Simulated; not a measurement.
# CH₂N (sextet): correlated methods under varied settings

Aim: run CH₂N (sextet) at one geometry under a spread of methods and options, and see what each costs and gives.

Computed with an electronic-structure code, Gaussian basis. Level: the settings change from run to run.

15 further runs of the same task are left out: 6 that didn't finish, 9 set aside as unsound or not needed.

**1. What is computed**

The geometry is a PBE0/def2-TZVP stationary point (not a proven minimum) of the parent state, kept for this charge and spin.

4 atoms, charge 0, spin multiplicity 6.

Atoms are counted from 1 here; the program's logs count them from 0.

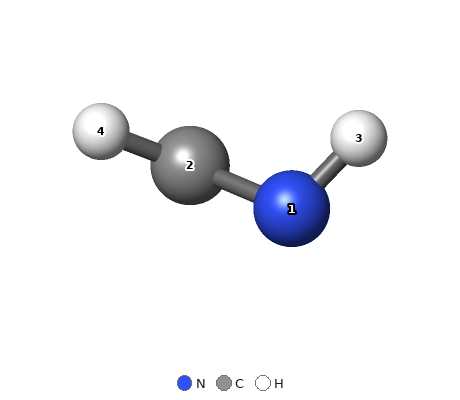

The geometry (nitrogen blue, carbon grey, hydrogen white); atoms are numbered from 1 in the order of the file.

**2. CASSCF(7,6)/cc-pVDZ**

File in.yaml:

```yaml
crystal:
  periodic: [false, false, false]
  atoms:
    - {symbol: N, position_ang: [-0.030066, -0.130755, 0.661245]}
    - {symbol: C, position_ang: [0.116167, 0.102607, -0.745850]}
    - {symbol: H, position_ang: [-0.282647, 0.742725, 1.141042]}
    - {symbol: H, position_ang: [-0.683794, -0.148384, -1.442336]}
basis:
  gaussian: {orbitals: cc-pVDZ}
magnetization: {spin_polarized: false, initial_magnetization: 5}
correlation: {active_space: {window: {electrons: 7, orbitals: 6}, states: [{multiplicity: 6, weights: [0.5, 0.5, 1, 1]}], root: 0}}
```

Run with:

```sh
dft run in.yaml --threads 1 --pin off --events-out ev --progress --plain --max-ram 2393MiB
```

The log of the run:

```text
Functional definition: HF
  name "HF"
  cite "Fock, Z. Phys. 61, 126 (1930) doi:10.1007/BF01340294"
  parent pbe
  exchange = exact_x
  correlation = 0
707 factors; integrals over basis functions are off by at most 1.4e-7 eV
mean field evaluation 1: about -2529.0400 eV, gradient 1.7e1 eV
mean field evaluation 2: about -2529.0433 eV, gradient 1.7e1 eV
mean field evaluation 4: about -2531.2970 eV, gradient 2.3e0 eV
mean field evaluation 8: about -2531.3712 eV, gradient 1.1e-1 eV
mean field -2531.37140168 eV, -93.0261831864 hartree, gradient 2.2e-6 eV, S^2 8.750000; 0 other end points of the search recorded, 0 dependent functions left out
reference -2531.37140168 eV, -93.0261831864 hartree; 10, 5 occupied and 28, 33 virtual orbitals, 707 factors
state -2531.01263503 eV, -93.0129987553 hartree
state -2526.69668816 eV, -92.8543906333 hartree
state -2525.44717715 eV, -92.8084719506 hartree
state -2519.72762039 eV, -92.5982821166 hartree
Total energy: -2531.01263503 eV, -93.0129987553 hartree
```

It took 0.54 s on 1 thread of Arm Neoverse V1, shared host.

From the report: 6 determinants; active occupations (of the averaged states) 1.33, 1.33, 1.17, 1.17, 1.00, 1.00.

**3. HF/cc-pVDZ**

Edit in.yaml of step 2 so:

```diff
@@ -10,2 +10,4 @@
 magnetization: {spin_polarized: false, initial_magnetization: 5}
-correlation: {active_space: {window: {electrons: 7, orbitals: 6}, states: [{multiplicity: 6, weights: [0.5, 0.5, 1, 1]}], root: 0}}
+hamiltonian: {xc: hf}
+scf: {lower_state_search: full}
+output: {forces: true, orbitals: {seedname: orbitals}}
```

The command is unchanged.

The log of the run, cut to the lines that bear on the results:

```text
Functional definition: HF
  name "HF"
  cite "Fock, Z. Phys. 61, 126 (1930) doi:10.1007/BF01340294"
  parent pbe
[...]
359 factors; integrals over basis functions are off by at most 1.0e-3 eV
[...]
a density is far from that of the atoms, so the factors are made again for it
375 factors; integrals over basis functions are off by at most 9.3e-4 eV
mean field -2531.37138469 eV, -93.0261825622 hartree, gradient 1.2e-5 eV, S^2 8.750000; 0 other end points of the search recorded, 0 dependent functions left out
[...]
reference -2531.37138469 eV, -93.0261825622 hartree; 10, 5 occupied and 28, 33 virtual orbitals, 375 factors
Total energy: -2531.37138469 eV, -93.0261825622 hartree
Atom 0 at    -0.030066    -0.130755     0.661245 Å, force     1.595352    -4.187941    -2.115321 eV/Å
Atom 1 at     0.116167     0.102607    -0.745850 Å, force     0.349156    -1.439282    -3.243481 eV/Å
Atom 2 at    -0.282647     0.742725     1.141042 Å, force    -2.132119     5.247337     5.156631 eV/Å
Atom 3 at    -0.683794    -0.148384    -1.442336 Å, force     0.187611     0.379886     0.202171 eV/Å
Dipole moment:     0.111784    -0.687748    -0.648543 e Å
```

Wall time 0.48 s (1 thread of Arm Neoverse V1, shared host).

**4. CCSD on UHF/cc-pVDZ**

Edit in.yaml of step 3 so:

```diff
@@ -9,5 +9,5 @@
   gaussian: {orbitals: cc-pVDZ}
-magnetization: {spin_polarized: false, initial_magnetization: 5}
-hamiltonian: {xc: hf}
-scf: {lower_state_search: full}
-output: {forces: true, orbitals: {seedname: orbitals}}
+magnetization: {spin_polarized: true, initial_magnetization: 5}
+correlation: {method: ccsd, electrons: outside_noble_gas}
+scf: {lower_state_search: light}
+output: {forces: true}
```

Launched as before.

The log of the run, cut to the lines that bear on the results:

```text
Functional definition: HF
  name "HF"
  cite "Fock, Z. Phys. 61, 126 (1930) doi:10.1007/BF01340294"
  parent pbe
[...]
359 factors; integrals over basis functions are off by at most 1.0e-3 eV
[...]
mean field -2531.56641265 eV, -93.0333497075 hartree, gradient 4.8e-6 eV, S^2 8.761686; 1 other end points of the search recorded, 0 dependent functions left out
determinant -2531.56641265 eV, -93.0333497075 hartree, with singles and doubles -2537.28725929 eV, -93.2435869437 hartree
determinant -2529.36430601 eV, -92.9524237812 hartree, with singles and doubles -2535.16705822 eV, -93.1656709915 hartree
2 core orbitals not correlated: weight in the atoms' cores, before any rotation towards them, 1.000 or more for the frozen orbitals, at most 0.000 for the correlated occupied ones
reference -2531.56641265 eV, -93.0333497075 hartree; 8, 3 occupied and 28, 33 virtual orbitals, 359 factors
second order -4.82939671 eV of doubles, -0.00000000 eV of singles
cycle   1  -5.72063678 eV  change    2.1e-4 eV  update   1.2e-3
[...]
cycle  10  -5.72072995 eV  change   -4.0e-7 eV  update   1.3e-6
[...]
Total energy: -2537.28714260 eV, -93.2435826556 hartree
Atom 0 at    -0.030066    -0.130755     0.661245 Å, force     1.707557    -4.820457    -1.088290 eV/Å
Atom 1 at     0.116167     0.102607    -0.745850 Å, force     0.836276    -1.193882    -4.052426 eV/Å
Atom 2 at    -0.282647     0.742725     1.141042 Å, force    -2.304036     5.716559     5.423128 eV/Å
Atom 3 at    -0.683794    -0.148384    -1.442336 Å, force    -0.239797     0.297780    -0.282412 eV/Å
Dipole moment:     0.089500    -0.645294    -0.587794 e Å
```

Wall time 2 s (1 thread of Arm Neoverse V1, shared host).

From the report: ⟨S²⟩ of the determinant 8.762 (pure sextet: 8.75); correlation -5.7207 eV; T1 0.017; largest double amplitude 0.02.

**5. HF/cc-pVDZ**

Edit in.yaml of step 4 so:

```diff
@@ -9,5 +9,4 @@
   gaussian: {orbitals: cc-pVDZ}
-magnetization: {spin_polarized: true, initial_magnetization: 5}
-correlation: {method: ccsd, electrons: outside_noble_gas}
-scf: {lower_state_search: light}
-output: {forces: true}
+magnetization: {spin_polarized: false, initial_magnetization: 5}
+hamiltonian: {xc: hf}
+output: {orbitals: {seedname: orbitals}}
```

Same command.

The log of the run:

```text
Functional definition: HF
  name "HF"
  cite "Fock, Z. Phys. 61, 126 (1930) doi:10.1007/BF01340294"
  parent pbe
  exchange = exact_x
  correlation = 0
359 factors; integrals over basis functions are off by at most 1.0e-3 eV
mean field evaluation 1: about -2529.0400 eV, gradient 1.7e1 eV
mean field evaluation 2: about -2529.0431 eV, gradient 1.7e1 eV
mean field evaluation 4: about -2531.2969 eV, gradient 2.3e0 eV
mean field evaluation 8: about -2531.3710 eV, gradient 1.1e-1 eV
a density is far from that of the atoms, so the factors are made again for it
375 factors; integrals over basis functions are off by at most 9.3e-4 eV
mean field evaluation 16: about -2531.3714 eV, gradient 1.2e-5 eV
mean field -2531.37138469 eV, -93.0261825622 hartree, gradient 1.2e-5 eV, S^2 8.750000; 0 other end points of the search recorded, 0 dependent functions left out
reference -2531.37138469 eV, -93.0261825622 hartree; 10, 5 occupied and 28, 33 virtual orbitals, 375 factors
Total energy: -2531.37138469 eV, -93.0261825622 hartree
```

Wall time 0.24 s (1 thread of Arm Neoverse V1, shared host).

**6. CCSD on ROHF/def2-mTZVP**

Edit in.yaml of step 5 so:

```diff
@@ -8,5 +8,4 @@
 basis:
-  gaussian: {orbitals: cc-pVDZ}
+  gaussian: {orbitals: def2-mTZVP}
 magnetization: {spin_polarized: false, initial_magnetization: 5}
-hamiltonian: {xc: hf}
-output: {orbitals: {seedname: orbitals}}
+correlation: {method: ccsd, electrons: outside_noble_gas}
```

The command is unchanged.

The log of the run, cut to the lines that bear on the results:

```text
Functional definition: HF
  name "HF"
  cite "Fock, Z. Phys. 61, 126 (1930) doi:10.1007/BF01340294"
  parent pbe
[...]
404 factors; integrals over basis functions are off by at most 1.0e-3 eV
[...]
mean field -2532.33850654 eV, -93.0617236348 hartree, gradient 5.8e-6 eV, S^2 8.750000; 2 other end points of the search recorded, 0 dependent functions left out
determinant -2532.33850654 eV, -93.0617236348 hartree, with singles and doubles -2538.25026390 eV, -93.2789767106 hartree
determinant -2529.94101864 eV, -92.9736175793 hartree, with singles and doubles -2535.97753342 eV, -93.1954554058 hartree
determinant -2528.97889913 eV, -92.9382603396 hartree, with singles and doubles -2535.09060250 eV, -93.1628612957 hartree
2 core orbitals not correlated: weight in the atoms' cores, before any rotation towards them, 1.000 or more for the frozen orbitals, at most 0.000 for the correlated occupied ones
reference -2532.33850654 eV, -93.0617236348 hartree; 8, 3 occupied and 34, 39 virtual orbitals, 404 factors
second order -4.95556602 eV of doubles, -0.12701883 eV of singles
cycle   1  -5.91168422 eV  change    7.3e-5 eV  update   1.0e-3
[...]
cycle   8  -5.91182336 eV  change    1.0e-5 eV  update   5.0e-6
Total energy: -2538.25032991 eV, -93.2789791363 hartree
```

It took 1.7 s on 1 thread of Arm Neoverse V1, shared host.

From the report: correlation -5.9118 eV; T1 0.023; largest double amplitude 0.02.

**7. CCSD(T) on UHF/cc-pVDZ**

Edit in.yaml of step 6 so:

```diff
@@ -8,4 +8,5 @@
 basis:
-  gaussian: {orbitals: def2-mTZVP}
-magnetization: {spin_polarized: false, initial_magnetization: 5}
-correlation: {method: ccsd, electrons: outside_noble_gas}
+  gaussian: {orbitals: cc-pVDZ}
+magnetization: {spin_polarized: true, initial_magnetization: 5}
+correlation: {method: ccsd_t, electrons: outside_noble_gas}
+scf: {omitted_lower_state_checks: [cluster_reference]}
```

The command is unchanged.

The log of the run, cut to the lines that bear on the results:

```text
Functional definition: HF
  name "HF"
  cite "Fock, Z. Phys. 61, 126 (1930) doi:10.1007/BF01340294"
  parent pbe
[...]
359 factors; integrals over basis functions are off by at most 1.0e-3 eV
[...]
mean field -2531.56641265 eV, -93.0333497075 hartree, gradient 4.8e-6 eV, S^2 8.761686; 0 other end points of the search recorded, 0 dependent functions left out
2 core orbitals not correlated: weight in the atoms' cores, before any rotation towards them, 1.000 or more for the frozen orbitals, at most 0.000 for the correlated occupied ones
reference -2531.56641265 eV, -93.0333497075 hartree; 8, 3 occupied and 28, 33 virtual orbitals, 359 factors
second order -4.82939671 eV of doubles, -0.00000000 eV of singles
cycle   1  -5.46891182 eV  change   -6.4e-1 eV  update   5.3e-2
[...]
cycle  12  -5.72073410 eV  change   -6.3e-6 eV  update   1.2e-5
perturbative correction -0.11708344 eV, -0.0043027372 hartree
Total energy: -2537.40423019 eV, -93.2478855453 hartree
Checks for a lower state left out: cluster_reference
```

It took 0.63 s on 1 thread of Arm Neoverse V1, shared host.

From the report: ⟨S²⟩ of the determinant 8.762 (pure sextet: 8.75); correlation -5.8378 eV; T1 0.017; largest double amplitude 0.02.

**8. BCCD(T) on ROHF/cc-pVDZ**

Edit in.yaml of step 7 so:

```diff
@@ -9,4 +9,3 @@
   gaussian: {orbitals: cc-pVDZ}
-magnetization: {spin_polarized: true, initial_magnetization: 5}
-correlation: {method: ccsd_t, electrons: outside_noble_gas}
-scf: {omitted_lower_state_checks: [cluster_reference]}
+magnetization: {spin_polarized: false, initial_magnetization: 5}
+correlation: {method: bccd_t, electrons: all, diis_vectors: 4}
```

Same command.

The log of the run, cut to the lines that bear on the results:

```text
Functional definition: HF
  name "HF"
  cite "Fock, Z. Phys. 61, 126 (1930) doi:10.1007/BF01340294"
  parent pbe
[...]
359 factors; integrals over basis functions are off by at most 1.0e-3 eV
[...]
a density is far from that of the atoms, so the factors are made again for it
375 factors; integrals over basis functions are off by at most 9.3e-4 eV
[...]
mean field -2531.37138469 eV, -93.0261825622 hartree, gradient 1.4e-6 eV, S^2 8.750000; 2 other end points of the search recorded, 0 dependent functions left out
[...]
determinant -2531.37138469 eV, -93.0261825622 hartree, with singles and doubles -2537.38285269 eV, -93.2470999364 hartree
determinant -2529.14617599 eV, -92.9444076507 hartree, with singles and doubles -2535.26517891 eV, -93.1692768603 hartree
reference -2531.37138469 eV, -93.0261825622 hartree; 10, 5 occupied and 28, 33 virtual orbitals, 375 factors
second order -5.01372668 eV of doubles, -0.13325656 eV of singles
cycle   1  -6.01076571 eV  change    7.0e-4 eV  update   3.6e-3
[...]
cycle   9  -6.00888508 eV  change    2.2e-6 eV  update   1.4e-5
perturbative correction -0.12406004 eV, -0.0045591224 hartree
Total energy: -2537.50432981 eV, -93.2515641384 hartree
```

Run time: 2 s. Hardware: 1 thread of Arm Neoverse V1, shared host.

From the report: correlation -6.1329 eV; largest double amplitude 0.02.

**9. CASSCF(7,8)/cc-pVDZ**

Edit in.yaml of step 8 so:

```diff
@@ -10,2 +10,4 @@
 magnetization: {spin_polarized: false, initial_magnetization: 5}
-correlation: {method: bccd_t, electrons: all, diis_vectors: 4}
+correlation: {active_space: {window: {electrons: 7, orbitals: 8}}}
+accuracy: high
+output: {forces: true}
```

Same command.

The log of the run, cut to the lines that bear on the results:

```text
Functional definition: HF
  name "HF"
  cite "Fock, Z. Phys. 61, 126 (1930) doi:10.1007/BF01340294"
  parent pbe
[...]
814 factors; integrals over basis functions are off by at most 2.4e-9 eV
[...]
mean field -2531.37140173 eV, -93.0261831886 hartree, gradient 1.9e-8 eV, S^2 8.750000; 0 other end points of the search recorded, 0 dependent functions left out
reference -2531.37140173 eV, -93.0261831886 hartree; 10, 5 occupied and 28, 33 virtual orbitals, 814 factors
state -2532.09765496 eV, -93.0528725024 hartree
[...]
Total energy: -2532.09765496 eV, -93.0528725024 hartree
Atom 0 at    -0.030066    -0.130755     0.661245 Å, force     1.542929    -4.529596    -1.209786 eV/Å
Atom 1 at     0.116167     0.102607    -0.745850 Å, force     0.423330    -1.238577    -4.140352 eV/Å
Atom 2 at    -0.282647     0.742725     1.141042 Å, force    -2.160667     5.384559     5.139491 eV/Å
Atom 3 at    -0.683794    -0.148384    -1.442336 Å, force     0.194408     0.383614     0.210647 eV/Å
Dipole moment:     0.111217    -0.691661    -0.640976 e Å
```

It took 2 s on 1 thread of Arm Neoverse V1, shared host.

From the report: 224 determinants; active occupations 1.98, 1.00, 1.00, 1.00, 1.00, 1.00, 0.02, 0.00.

**10. NEVPT2(11,8)/cc-pVDZ**

Edit in.yaml of step 9 so:

```diff
@@ -10,4 +10,3 @@
 magnetization: {spin_polarized: false, initial_magnetization: 5}
-correlation: {active_space: {window: {electrons: 7, orbitals: 8}}}
-accuracy: high
+correlation: {method: sc_nevpt2, electrons: valence, active_space: {window: {electrons: 11, orbitals: 8}, states: [{multiplicity: 6, weights: [1, 1, 1]}], root: 2}}
 output: {forces: true}
```

The command is unchanged.

The log of the run, cut to the lines that bear on the results:

```text
Functional definition: HF
  name "HF"
  cite "Fock, Z. Phys. 61, 126 (1930) doi:10.1007/BF01340294"
  parent pbe
[...]
707 factors; integrals over basis functions are off by at most 1.4e-7 eV
[...]
mean field -2531.37140168 eV, -93.0261831864 hartree, gradient 2.2e-6 eV, S^2 8.750000; 0 other end points of the search recorded, 0 dependent functions left out
reference -2531.37140168 eV, -93.0261831864 hartree; 10, 5 occupied and 28, 33 virtual orbitals, 707 factors
state -2531.19763330 eV, -93.0197973166 hartree
state -2527.26135056 eV, -92.8751415937 hartree
state -2525.81652479 eV, -92.8220452262 hartree
state -2531.19763330 eV, -93.0197973166 hartree; corrected -2535.90339823 eV, -93.1927309880 hartree
state -2527.26135056 eV, -92.8751415937 hartree; corrected -2532.33296274 eV, -93.0615199036 hartree
state -2525.81652479 eV, -92.8220452262 hartree; corrected -2530.96127980 eV, -93.0111114857 hartree
[...]
Total energy: -2530.96127980 eV, -93.0111114857 hartree
Atom 0 at    -0.030066    -0.130755     0.661245 Å, force     2.096575   -11.480903    -3.148689 eV/Å
Atom 1 at     0.116167     0.102607    -0.745850 Å, force     2.273888     1.536595    -2.240376 eV/Å
Atom 2 at    -0.282647     0.742725     1.141042 Å, force    -2.890852    10.738690     5.924220 eV/Å
Atom 3 at    -0.683794    -0.148384    -1.442336 Å, force    -1.479611    -0.794382    -0.535154 eV/Å
Dipole moment:    -0.118183    -0.577440    -0.659512 e Å
```

Run time: 0.96 s. Hardware: 1 thread of Arm Neoverse V1, shared host.

From the report: 56 determinants; active occupations (of the averaged states) 2.00, 1.99, 1.34, 1.33, 1.33, 1.01, 1.00, 1.00.

**11. The runs in one table**

Where basis and cores are those of an earlier UCCSDT(Q)/cc-pVDZ run (-2537.4332 eV), and the state is the same kind, the miss against it is given.

| level | correlated | functions | energy (eV) | from UCCSDT(Q) (meV) | time |
| --- | --- | --- | --- | --- | --- |
| CASSCF(7,6)/cc-pVDZ (lowest root of an average) |  | 38 | -2531.0126 |  | 0.54 s |
| HF/cc-pVDZ |  | 38 | -2531.3714 | 6061.8 | 0.48 s |
| CCSD on UHF/cc-pVDZ | outside noble gas | 38 | -2537.2871 | 146.0 | 2 s |
| HF/cc-pVDZ |  | 38 | -2531.3714 | 6061.8 | 0.24 s |
| CCSD on ROHF/def2-mTZVP | outside noble gas | 44 | -2538.2503 |  | 1.7 s |
| CCSD(T) on UHF/cc-pVDZ | outside noble gas | 38 | -2537.4042 | 28.9 | 0.63 s |
| BCCD(T) on ROHF/cc-pVDZ | all | 38 | -2537.5043 |  | 2 s |
| CASSCF(7,8)/cc-pVDZ |  | 38 | -2532.0977 | 5335.5 | 2 s |
| NEVPT2(11,8)/cc-pVDZ (excited root 2 of an average) | valence | 38 | -2530.9613 |  | 0.96 s |

**12. Summary of results**

| quantity | value |
| --- | --- |
| runs | 9 |
| quickest | HF/cc-pVDZ, 0.24 s |
| slowest | BCCD(T) on ROHF/cc-pVDZ, 2 s |

**Reading.** Total energies in different bases, with other cores or another treatment of relativity can't be set against each other. BCCD(T) on ROHF/cc-pVDZ took 9 times as long as HF/cc-pVDZ; the jobs differ in more than the method. Among the correlated runs with a miss given, it spans +29 to +146 meV. Hartree-Fock, CASSCF and CASCI lack dynamic correlation by design.
